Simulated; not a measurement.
# The band structure of BiClO

BiClO, tetragonal, space group P4/nmm (No. 129); a = 3.886 Å and c = 7.349 Å. The bands below were computed with LDA (a plane-wave cutoff of 420 eV and 6 × 6 × 4 k-points). Dots are the computed points. Zero is the top of the valence band.

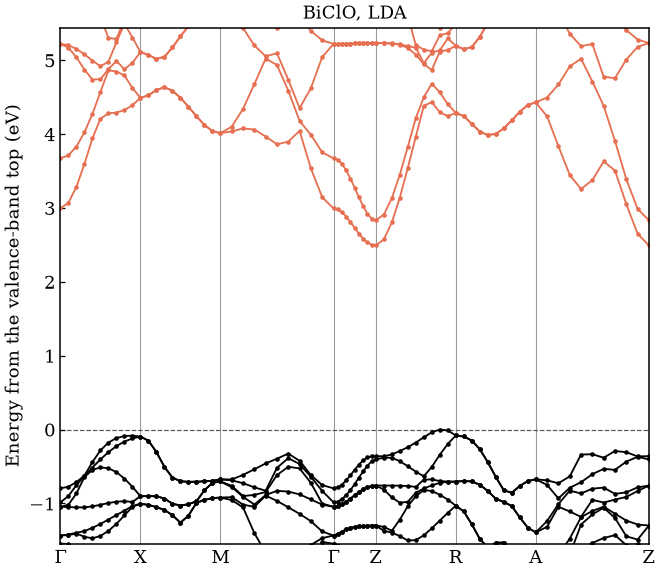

**Where on the path does the valence band peak?** Between R and Z (about 20 % of the way from R).

**Where does the lowest empty state lie?** At Z.

**Is the gap on this path direct, and how large is it?** Indirect, 2.49 eV; the smallest vertical gap is 2.85 eV.

Gaps from LDA tend to fall short of measured ones, often by a third or more. No spin–orbit coupling is included, which for Bi changes the bands noticeably.

Cost of the run (SCF and bands, LDA, BiClO, 6 atoms, k-mesh 6×6×4, cutoff 420 eV): 3.4 s of wall time on 1 × NVIDIA H100 80GB HBM3 (shared by up to 3 runs) with 3 threads of AMD EPYC 7R13 (Zen 3), shared host.
